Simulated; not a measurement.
# Sn3As: one candidate structure, part 2 of 3

Where does Sn3As go from the start given, structure listed in a database for this formula (P6_3/mmc, No. 194)?

DFT PBE, scalar-relativistic, plane waves, PAW. Earlier steps stand in the parts before.

**3. Relaxing cell and atoms**

Contents of input.yaml:

```yaml
crystal:
  lattice:
    - [6.5111921382, 0.0, 0.0]
    - [-3.2555960691, 5.6388578006, 0.0]
    - [0.0, 0.0, 5.620008]
  atoms:
    - { symbol: Sn, position: [0.336726, 0.168363, 0.75] }
    - { symbol: Sn, position: [0.831637, 0.168363, 0.75] }
    - { symbol: Sn, position: [0.831637, 0.663274, 0.75] }
    - { symbol: Sn, position: [0.663274, 0.831637, 0.25] }
    - { symbol: Sn, position: [0.168363, 0.831637, 0.25] }
    - { symbol: Sn, position: [0.168363, 0.336726, 0.25] }
    - { symbol: As, position: [0.66666667, 0.33333333, 0.25] }
    - { symbol: As, position: [0.33333333, 0.66666667, 0.75] }
basis:
  ecutwfc: 420
kpoints:
  mp_grid: { grid: [6, 6, 8] }
hamiltonian:
  xc: pbe
scf:
  occupations: { method: gaussian, width: 0.1 }
output:
  forces: true
  stress: true
  eigenvalues: true
relax:
  adjacent_minimum: "off"
  f_tol: 0.01
  max_steps: 80
  cell: { stress_tol: 0.05 }
```

Command:

```sh
$ dft run input.yaml --threads 1 --pin off --max-ram 2560MiB --backend cpu --events-out ev --progress --plain --runs-dir out
```

The program printed:

```text
Warning: RAYON_NUM_THREADS=1 ignored (pool sized by the plan → 1); use --threads N
Engine: dft, aarch64-unknown-linux-gnu
Pseudopotentials: kind: paw
Pseudopotential: Sn, paw, valence charge 14, recommended cutoff 420 eV (normal), Sn.paw
Pseudopotential: As, paw, valence charge 15, recommended cutoff 420 eV (normal), As.paw
Functional definition: PBE
  parameter kappa = 0.804
  parameter beta = 0.06672455060314922
  exchange = pbe_x(kappa = kappa, mu = beta*pi^2/3)
  correlation = pbe_c(beta = beta)
Crystal: 8 atoms, lattice volume = 206.342 Å³
Basis set: ecut = 420 eV, 4063 PW (Γ), exchange–correlation on 90×90×80 points (8 copies of the dense FFT grid, shifted against one another)
Bands: 69, of which v1, the nominal top of the filled ones, is band 57 counted from 1 (56 counted from 0)
Symmetry: 24 space group operations
Space group: P63/mmc (ITA 194), of the structure as read, at distance tolerance 5.9e-5 Å
k-points: 35 of 288
Non-local potential: Sn, projectors of the file, l = 0: 2, l = 1: 2, l = 2: 2, l = 3: 2
Non-local potential: As, projectors of the file, l = 0: 2, l = 1: 2, l = 2: 3, l = 3: 1
PAW form: soft (Blöchl's): semilocal exchange-correlation on the pseudo side does not see the compensation charge
PAW one-centre angular grid: Sn, 590 points (default); XC on 64 Gauss nodes
PAW one-centre angular grid: As, 590 points (default); XC on 64 Gauss nodes
Initial density: superposition of atomic densities (neutral atoms: chi_scale 0, normalization atom), corrected by the library's trained network
Initial wavefunctions: pseudopotential atomic-orbital guess
Functional: x = pbe(κ = 0.804, μ = 0.2195149727645171), c = pbe(β = 0.06672455060314922)
SCF iter   1: F=—  HF=-45856.408658 eV  |F-HF|=—  |Δ(HF+E_count)|=         —  Δρ=1.51e-3  dr2=9.69e-3  ethr=1.77e-3  ⟨swp⟩=7.4  Hψ=9604  notcnv=0  defer=10
preconditioner: auto → Kerker (q_TF=auto, 2.471 Å⁻¹)  [metal: Δε(μ)=0.002 eV  Ē_g=17.979 eV  σ=0.100 eV  W_gap=0.01  n_scr=46 (ndim 8)  ℏωp=25.1 eV  f_vac=0.000  D(μ)=4.09/eV (n_scr^D=20)]
SCF iter   2: F=—  HF=-45856.403560 eV  |F-HF|=—  |Δ(HF+E_count)|=   5.10e-3  Δρ=8.08e-4  dr2=1.93e-3  ethr=8.50e-6  ⟨swp⟩=2.0  Hψ=4350  notcnv=0  defer=16
SCF iter   3: F=—  HF=-45856.403428 eV  |F-HF|=—  |Δ(HF+E_count)|=   1.32e-4  Δρ=3.53e-4  dr2=4.14e-4  ethr=1.69e-6  ⟨swp⟩=2.9  Hψ=3928  notcnv=0  defer=16
SCF iter   4: F=—  HF=-45856.403457 eV  |F-HF|=—  |Δ(HF+E_count)|=   2.89e-5  Δρ=1.30e-4  dr2=3.77e-5  ethr=3.63e-7  ⟨swp⟩=2.0  Hψ=2588  notcnv=0  defer=16
SCF iter   5: F=—  HF=-45856.403415 eV  |F-HF|=—  |Δ(HF+E_count)|=   4.24e-5  Δρ=2.75e-5  dr2=2.81e-6  ethr=3.30e-8  ⟨swp⟩=2.0  Hψ=4124  notcnv=0  defer=16
SCF iter   6: F=—  HF=-45856.403414 eV  |F-HF|=—  |Δ(HF+E_count)|=   8.47e-7  Δρ=1.60e-5  dr2=4.50e-7  ethr=2.47e-9  ⟨swp⟩=2.0  Hψ=4227  notcnv=0  defer=16
SCF iter   7: F=-45856.403414 eV  HF=-45856.403414 eV  |F-HF|=2.75e-9  |Δ(HF+E_count)|=   9.51e-8  Δρ=3.51e-6  dr2=3.28e-8  ethr=8.77e-11  ⟨swp⟩=10.1  Hψ=11004  notcnv=0
SCF 1 converged in 7 iterations: F = -45856.403414 eV  dr2 = 3.28e-8
relax step   1: F+E_penalty+E_count = -45856.40341358 eV  Δ(F+E_penalty+E_count) = +0.000e0 eV  max|allowed force component| = 4.507e-2 eV/Å  Δτ_max = 0.0000 Å  P = -0.102 GPa  Ω = 206.342 Å³  (7 SCF iters, dr2 threshold 1.00e-7 eV, accepted)
Crystal: 8 atoms, lattice volume = 205.687 Å³
Basis set: ecut = 420 eV, 4015 PW (Γ), exchange–correlation on 90×90×80 points (8 copies of the dense FFT grid, shifted against one another)
Initial density: handed on by an earlier stage of this run
Initial wavefunctions: those handed on with the density
iter 1 solved again at ethr=2.30e-6 eV; its pass at ethr=3.10e-3 eV (dr2=2.62e-3 eV) is discarded
SCF iter   1: F=—  HF=-45856.427682 eV  |F-HF|=—  |Δ(HF+E_count)|=         —  Δρ=7.50e-4  dr2=2.35e-3  ethr=2.30e-6  ⟨swp⟩=2.4  Hψ=13567  notcnv=0
preconditioner: auto → Kerker (q_TF=auto, 2.473 Å⁻¹)  [metal: Δε(μ)=0.053 eV  Ē_g=17.978 eV  σ=0.100 eV  W_gap=0.28  n_scr=46 (ndim 8)  ℏωp=25.1 eV  f_vac=0.000  D(μ)=3.73/eV (n_scr^D=20)]
SCF iter   2: F=—  HF=-45856.427337 eV  |F-HF|=—  |Δ(HF+E_count)|=   3.45e-4  Δρ=4.27e-4  dr2=7.13e-4  ethr=2.07e-6  ⟨swp⟩=1.1  Hψ=2424  notcnv=0
SCF iter   3: F=—  HF=-45856.427171 eV  |F-HF|=—  |Δ(HF+E_count)|=   1.66e-4  Δρ=9.57e-5  dr2=2.65e-5  ethr=6.25e-7  ⟨swp⟩=2.0  Hψ=4408  notcnv=0
SCF iter   4: F=—  HF=-45856.427160 eV  |F-HF|=—  |Δ(HF+E_count)|=   1.13e-5  Δρ=4.93e-5  dr2=7.44e-6  ethr=2.33e-8  ⟨swp⟩=2.0  Hψ=4403  notcnv=0
SCF iter   5: F=-45856.427159 eV  HF=-45856.427159 eV  |F-HF|=9.70e-8  |Δ(HF+E_count)|=   1.18e-6  Δρ=1.09e-5  dr2=3.58e-7  ethr=7.02e-10  ⟨swp⟩=5.0  Hψ=9977  notcnv=0
SCF 2 converged in 5 iterations: F = -45856.427159 eV  dr2 = 3.58e-7
relax step   2: F+E_penalty+E_count = -45856.42715852 eV  Δ(F+E_penalty+E_count) = -2.374e-2 eV  max|allowed force component| = 1.522e-2 eV/Å  Δτ_max = 0.0089 Å  P = -0.053 GPa  Ω = 205.687 Å³  energy of the carried Pulay correction = +1.302e-4 eV  (5 SCF iters, dr2 threshold 8.00e-7 eV, accepted)
Crystal: 8 atoms, lattice volume = 203.665 Å³
Basis set: ecut = 420 eV, 3989 PW (Γ), exchange–correlation on 90×90×80 points (8 copies of the dense FFT grid, shifted against one another)
iter 1 solved again at ethr=1.31e-5 eV; its pass at ethr=3.10e-3 eV (dr2=1.50e-2 eV) is discarded
SCF iter   1: F=—  HF=-45856.386006 eV  |F-HF|=—  |Δ(HF+E_count)|=         —  Δρ=2.11e-3  dr2=1.50e-2  ethr=1.31e-5  ⟨swp⟩=2.1  Hψ=15479  notcnv=0
preconditioner: auto → Kerker (q_TF=auto, 2.477 Å⁻¹)  [metal: Δε(μ)=0.109 eV  Ē_g=18.010 eV  σ=0.100 eV  W_gap=0.49  n_scr=46 (ndim 8)  ℏωp=25.2 eV  f_vac=0.000  D(μ)=2.70/eV (n_scr^D=8)]
SCF iter   2: F=—  HF=-45856.383763 eV  |F-HF|=—  |Δ(HF+E_count)|=   2.24e-3  Δρ=1.38e-3  dr2=6.66e-3  ethr=1.31e-5  ⟨swp⟩=1.0  Hψ=2415  notcnv=0
SCF iter   3: F=—  HF=-45856.382216 eV  |F-HF|=—  |Δ(HF+E_count)|=   1.55e-3  Δρ=2.00e-4  dr2=1.14e-4  ethr=5.84e-6  ⟨swp⟩=2.0  Hψ=2924  notcnv=0
SCF iter   4: F=—  HF=-45856.382168 eV  |F-HF|=—  |Δ(HF+E_count)|=   4.73e-5  Δρ=7.89e-5  dr2=1.18e-5  ethr=1.00e-7  ⟨swp⟩=2.1  Hψ=4410  notcnv=0
SCF iter   5: F=—  HF=-45856.382168 eV  |F-HF|=—  |Δ(HF+E_count)|=   7.99e-7  Δρ=2.68e-5  dr2=1.47e-6  ethr=1.04e-8  ⟨swp⟩=2.0  Hψ=4409  notcnv=0
SCF iter   6: F=-45856.382167 eV  HF=-45856.382167 eV  |F-HF|=2.33e-8  |Δ(HF+E_count)|=   4.61e-7  Δρ=9.67e-6  dr2=2.17e-7  ethr=7.02e-10  ⟨swp⟩=7.7  Hψ=11096  notcnv=0
SCF 3 converged in 6 iterations: F = -45856.382167 eV  dr2 = 2.17e-7
relax step   3: F+E_penalty+E_count = -45856.38216704 eV  Δ(F+E_penalty+E_count) = +4.499e-2 eV  max|allowed force component| = 3.853e-1 eV/Å  Δτ_max = 0.0295 Å  P = +0.556 GPa  Ω = 203.665 Å³  energy of the carried Pulay correction = +5.345e-4 eV  (6 SCF iters, dr2 threshold 8.00e-7 eV, rejected (line search))
[... 15 lines left out ...]
relax step   4: F+E_penalty+E_count = -45856.45830060 eV  Δ(F+E_penalty+E_count) = -3.114e-2 eV  max|allowed force component| = 5.315e-2 eV/Å  Δτ_max = 0.0191 Å  P = +0.111 GPa  Ω = 204.913 Å³  energy of the carried Pulay correction = +2.844e-4 eV  (10 SCF iters, accepted)
[... 12 lines left out ...]
relax step   5: F+E_penalty+E_count = -45856.32682689 eV  Δ(F+E_penalty+E_count) = +1.315e-1 eV  max|allowed force component| = 4.768e-1 eV/Å  Δτ_max = 0.0644 Å  P = -0.196 GPa  Ω = 207.000 Å³  energy of the carried Pulay correction = -1.302e-4 eV  (7 SCF iters, dr2 threshold 3.21e-7 eV, rejected (line search))
[... 14 lines left out ...]
relax step   6: F+E_penalty+E_count = -45856.46287675 eV  Δ(F+E_penalty+E_count) = -4.576e-3 eV  max|allowed force component| = 2.608e-3 eV/Å  Δτ_max = 0.0006 Å  P = -0.019 GPa  Ω = 205.485 Å³  energy of the carried Pulay correction = +1.703e-4 eV  (10 SCF iters, accepted)
[... 9 lines left out ...]
relax step   7: F+E_penalty+E_count = -45856.46298613 eV  Δ(F+E_penalty+E_count) = -1.094e-4 eV  max|allowed force component| = 4.181e-4 eV/Å  Δτ_max = 0.0008 Å  P = +0.015 GPa  Ω = 205.382 Å³  energy of the carried Pulay correction = +1.908e-4 eV  (5 SCF iters, dr2 threshold 1.70e-8 eV, accepted)
Basis set: ecut = 420 eV, 3989 PW (Γ), exchange–correlation on 90×90×72 points (8 copies of the dense FFT grid, shifted against one another)
Initial wavefunctions: pseudopotential atomic-orbital guess (no wavefunctions were taken with the density)
iter 1 solved again at ethr=4.65e-7 eV; its pass at ethr=3.10e-3 eV (dr2=5.30e-4 eV) is discarded
SCF iter   1: F=—  HF=-45856.462995 eV  |F-HF|=—  |Δ(HF+E_count)|=         —  Δρ=4.74e-5  dr2=6.38e-7  ethr=4.65e-7  ⟨swp⟩=3.0  Hψ=14764  notcnv=0
eigensolver tolerance schedule: the retry pair's looser diagonalisation over-reported the residual by 829.55 of it (diagonalisation noise at 0.14 of the residual, at the tolerance the schedule requests for it); recorded, not acted on — ethr = c·dr2/N_el stays at c = 1.0e-1
SCF iter   2: F=—  HF=-45856.462972 eV  |F-HF|=—  |Δ(HF+E_count)|=   2.30e-5  Δρ=2.57e-5  dr2=1.94e-7  ethr=5.60e-10  ⟨swp⟩=2.9  Hψ=4320  notcnv=0
SCF iter   3: F=—  HF=-45856.462973 eV  |F-HF|=—  |Δ(HF+E_count)|=   9.95e-7  Δρ=1.42e-6  dr2=2.02e-9  ethr=1.71e-10  ⟨swp⟩=2.0  Hψ=4061  notcnv=0
SCF iter   4: F=—  HF=-45856.462973 eV  |F-HF|=—  |Δ(HF+E_count)|=  4.51e-10  Δρ=5.03e-7  dr2=5.04e-10  ethr=1.77e-12  ⟨swp⟩=2.0  Hψ=4057  notcnv=0
SCF iter   5: F=—  HF=-45856.462973 eV  |F-HF|=—  |Δ(HF+E_count)|=  1.31e-10  Δρ=1.30e-7  dr2=1.26e-10  ethr=1.00e-12  ⟨swp⟩=1.0  Hψ=2415  notcnv=0
SCF iter   6: F=-45856.462973 eV  HF=-45856.462973 eV  |F-HF|=1.46e-11  |Δ(HF+E_count)|=  1.46e-11  Δρ=5.75e-8  dr2=1.23e-11  ethr=1.00e-12  ⟨swp⟩=5.8  Hψ=7850  notcnv=0
SCF 8 converged in 6 iterations: F = -45856.462973 eV  dr2 = 1.23e-11
relax step   8: F+E_penalty+E_count = -45856.46297281 eV  Δ(F+E_penalty+E_count) = +1.332e-5 eV  max|allowed force component| = 3.497e-4 eV/Å  Δτ_max = 0.0000 Å  P = +0.014 GPa  Ω = 205.382 Å³  stress off target by 1.41e-2 GPa  SCF on the basis re-selected at this cell (its energy is not comparable with the rows above)  (6 SCF iters)
basis re-selected at this cell: Δ(F+E_penalty+E_count) = +1.332e-5 eV, ΔP = -0.001 GPa vs the last step (what re-selecting the basis moved, of the pressure what is left beyond the Pulay correction that the steps carried, after the strain that the cell walked since its last selection, with what the two solves' SCF thresholds leave and, on support functions, any second-order correction that the steps lacked; it is no measure of the basis error at this ecutwfc). The dense FFT grid was sized anew with the basis: this SCF ran on 45×45×36 points, the steps before it on 45×45×40, so part of this shift can come from that change (see relax.cell in the input reference). This SCF's stress stands 1.41e-2 GPa from its target on what of the cell is left free (relax.cell.stress_tol is 5.00e-2 GPa) and its largest allowed force component is 3.50e-4 eV/Å (relax.f_tol is 1.00e-2 eV/Å): within both
SCF converged after 6 iterations
Free energy (F): -45856.462973 eV
Harris-Foulkes:  -45856.462973 eV  (|F-HF|=1.46e-11)
Internal energy: -45856.447128 eV  (E = F + TS)
E sigma→0 (E₀):  -45856.455050 eV
Entropy (-TS):   -0.015845 eV (-1.981 meV/atom)
Fermi energy:    10.870917 eV
--- Per-component energies (eV) ---
  E_band       = -940.284825
  E_kinetic    = 1317.125636
  E_local      = -8184.595147  (includes V_loc(G=0)·N_el)
  E_nonlocal   = -1538.960692
  E_hartree    = 4923.584850
  E_xc         = -2455.560317
  E_vxc        = -735.625557  (∫ρ·V_xc dr)
  E_paw        = -28474.566171  (= ΣΔE_a)
  E_vpaw       = -1645.398749  (= ΣTr[D̂ρ^β])
  E_aug_tail   = 0.000013  (compensation charges beyond the density's cutoff)
  E_ewald      = -11443.475298
  E_smearing   = -0.015845  (= −TS)
  E_closure    = -0.000000  (closes the sum)
  Σ components = -45856.462973   (vs F -45856.462973, Δ=0.00e0)
--- Forces (eV/Å), atoms counted from 1 ---
  atom   1  Sn     0.00030281     0.00017483     0.00000000
  atom   2  Sn    -0.00030281     0.00017483     0.00000000
  atom   3  Sn     0.00000000    -0.00034966     0.00000000
  atom   4  Sn    -0.00030281    -0.00017483     0.00000000
  atom   5  Sn     0.00030281    -0.00017483     0.00000000
  atom   6  Sn    -0.00000000     0.00034966     0.00000000
  atom   7  As    -0.00000000    -0.00000000     0.00000000
  atom   8  As     0.00000000     0.00000000     0.00000000
  max |Σ_I F_I| component: 1.47e-17 eV/Å
--- Stress (GPa, compression-positive) ---
        0.013327      -0.000000       0.000000
       -0.000000       0.013327       0.000000
        0.000000       0.000000       0.014143
  P = ⅓ Tr σ = 0.0136 GPa (0.136 kbar)
--- Band table (eV; the first three rows and the last of 35) ---
  k-point 0: bands = ["-24.9826", "-24.9825", "-24.9792", "-24.9792", "-24.9790", "-24.9790", "-24.9695", "-24.9695", "-24.9694", "-24.9694", "-10.8228", "-10.8141", "-10.8141", "-10.7826", "-10.7675", "-10.7653", "-10.7649", "-10.7649", "-10.7559", "-10.7559", "-10.7429", "-10.7220", "-10.7220", "-10.6972", "-10.6753", "-10.6753", "-10.6750", "-10.6739", "-10.6739", "-10.6499", "-10.6499", "-10.6353", "-10.6353", "-10.6241", "-10.6241", "-10.6005", "-10.5928", "-10.5916", "-10.5916", "-10.5844", "-1.3459", "0.4585", "2.8586", "3.7309", "3.7309", "3.9289", "4.6742", "4.6742", "5.9346", "7.1725", "8.5705", "8.5705", "8.7656", "8.9192", "8.9192", "9.2438", "10.2222", "10.2222", "11.3226", "12.1310", "12.1310", "12.1410", "12.1410", "13.2302", "14.5427", "14.5427", "16.1260", "16.5495", "16.5495"]
  k-point 1: bands = ["-24.9826", "-24.9825", "-24.9792", "-24.9792", "-24.9791", "-24.9791", "-24.9695", "-24.9695", "-24.9694", "-24.9694", "-10.8207", "-10.8126", "-10.8126", "-10.7851", "-10.7700", "-10.7700", "-10.7694", "-10.7591", "-10.7534", "-10.7534", "-10.7346", "-10.7240", "-10.7240", "-10.7081", "-10.6746", "-10.6746", "-10.6738", "-10.6738", "-10.6699", "-10.6481", "-10.6481", "-10.6323", "-10.6323", "-10.6294", "-10.6294", "-10.6068", "-10.5926", "-10.5883", "-10.5883", "-10.5847", "-1.2743", "0.4452", "2.8474", "3.4592", "3.8102", "3.8102", "4.7455", "4.7455", "6.6372", "6.8208", "7.9279", "7.9279", "8.5409", "8.5409", "8.7299", "9.3387", "11.0070", "11.0070", "11.9249", "12.0211", "12.0211", "12.8313", "12.8313", "13.3266", "14.4581", "14.4581", "16.2067", "16.6313", "16.6313"]
  k-point 2: bands = ["-24.9826", "-24.9825", "-24.9792", "-24.9792", "-24.9791", "-24.9791", "-24.9695", "-24.9695", "-24.9694", "-24.9694", "-10.8145", "-10.8085", "-10.8085", "-10.7864", "-10.7790", "-10.7790", "-10.7751", "-10.7503", "-10.7503", "-10.7416", "-10.7292", "-10.7292", "-10.7283", "-10.7167", "-10.6746", "-10.6746", "-10.6738", "-10.6738", "-10.6662", "-10.6460", "-10.6460", "-10.6384", "-10.6384", "-10.6250", "-10.6219", "-10.6219", "-10.5917", "-10.5857", "-10.5844", "-10.5844", "-1.0635", "0.3571", "2.7905", "2.8184", "4.0451", "4.0451", "4.9386", "4.9386", "6.3939", "7.0049", "7.0049", "7.7779", "7.7779", "7.8194", "8.0721", "10.4337", "12.2085", "12.2085", "12.3288", "12.3288", "12.9446", "13.6130", "13.9654", "13.9654", "14.2102", "14.2102", "15.4946", "16.2905", "16.5241"]
  k-point 34: bands = ["-24.9825", "-24.9825", "-24.9791", "-24.9791", "-24.9791", "-24.9791", "-24.9694", "-24.9694", "-24.9694", "-24.9694", "-10.7846", "-10.7846", "-10.7704", "-10.7704", "-10.7436", "-10.7436", "-10.7425", "-10.7425", "-10.7248", "-10.7248", "-10.7200", "-10.7200", "-10.6976", "-10.6976", "-10.6961", "-10.6961", "-10.6801", "-10.6801", "-10.6673", "-10.6673", "-10.6672", "-10.6672", "-10.6615", "-10.6615", "-10.6419", "-10.6419", "-10.6231", "-10.6231", "-10.6026", "-10.6026", "0.0474", "0.0474", "2.2504", "2.2504", "2.5803", "2.5803", "4.9875", "4.9875", "7.5161", "7.5161", "8.5527", "8.5527", "10.3958", "10.3958", "10.5721", "10.5721", "10.7317", "10.7317", "11.5201", "11.5201", "12.8124", "12.8124", "13.0252", "13.0252", "13.3684", "13.3684", "13.8656", "13.8656", "14.1274"]
--- Relaxed structure (7 steps of the walk, 5 accepted, 1 SCFs on fresh bases) ---
  F+E_penalty+E_count = -45856.46297281 eV   max|allowed force component| = 3.497e-4 eV/Å   (the final SCF, on the basis selected at the relaxed cell)
  cell:  # Å, volume = 205.3823 Å³
    - [6.653960635814661, -2.6526593396755057e-35, 0.0]
    - [-3.3269803179073305, 5.762498946397152, 0.0]
    - [0.0, 0.0, 5.356386737301233]
  atoms:
    - { symbol: Sn, position: [0.3419385170095811, 0.17096925850479058, 0.7499999999999999] }
    - { symbol: Sn, position: [0.8290307414952094, 0.17096925850479058, 0.7499999999999999] }
    - { symbol: Sn, position: [0.8290307414952094, 0.6580614829904189, 0.7499999999999999] }
    - { symbol: Sn, position: [0.6580614829904189, 0.8290307414952094, 0.24999999999999997] }
    - { symbol: Sn, position: [0.17096925850479058, 0.8290307414952094, 0.24999999999999997] }
    - { symbol: Sn, position: [0.17096925850479058, 0.34193851700958117, 0.24999999999999997] }
    - { symbol: As, position: [0.6666666666666666, 0.33333333333333337, 0.24999999999999997] }
    - { symbol: As, position: [0.33333333333333337, 0.6666666666666667, 0.7499999999999999] }
```

Run time: 4.7 min. Hardware: 1 thread of Arm Neoverse V2, shared host; peak memory 0.67 GiB.

Step by step:

```csv
step,energy from step 1 (eV/cell),largest force component (eV/Å),pressure (GPa),volume (Å³)
1,0.0000,0.0451,-0.10,206.34
2,-0.0237,0.0152,-0.05,205.69
3,0.0212,0.3853,0.56,203.66
4,-0.0549,0.0532,0.11,204.91
5,0.0766,0.4768,-0.20,207.00
6,-0.0595,0.0026,-0.02,205.49
7,-0.0596,0.0004,0.01,205.38
8,-0.0596,0.0003,0.01,205.38
```

Step 1 is the start. Step 8 repeats the geometry before it on a plane-wave basis chosen anew for that cell, so its energy need not be comparable with the rows above. Steps 3, 5 were tried and not accepted.

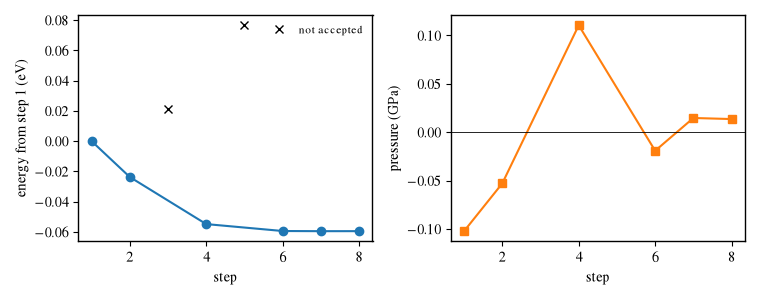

Energy and pressure along the relaxation.

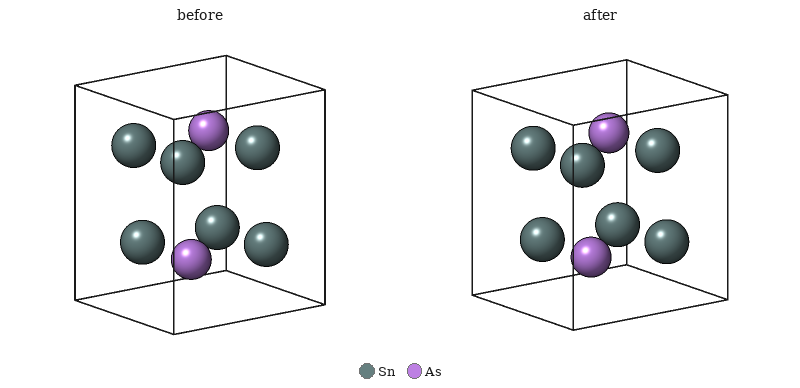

The structure before (left) and after (right) the relaxation, drawn at the same scale.

|  | before | after | change |
| --- | --- | --- | --- |
| a (Å) | 6.511 | 6.654 | +2.2 % |
| b (Å) | 6.511 | 6.654 | +2.2 % |
| c (Å) | 5.620 | 5.356 | -4.7 % |
| volume (Å³/atom) | 25.79 | 25.67 | -0.5 % |
| shortest distance (Å) | 3.222 | 3.241 | +0.6 % |
| space group (0.01 Å) | P6_3/mmc | P6_3/mmc | same |

The run keeps the 24 symmetry operations of the start, so it could not have lowered the symmetry.

[end of part 2 of 3]
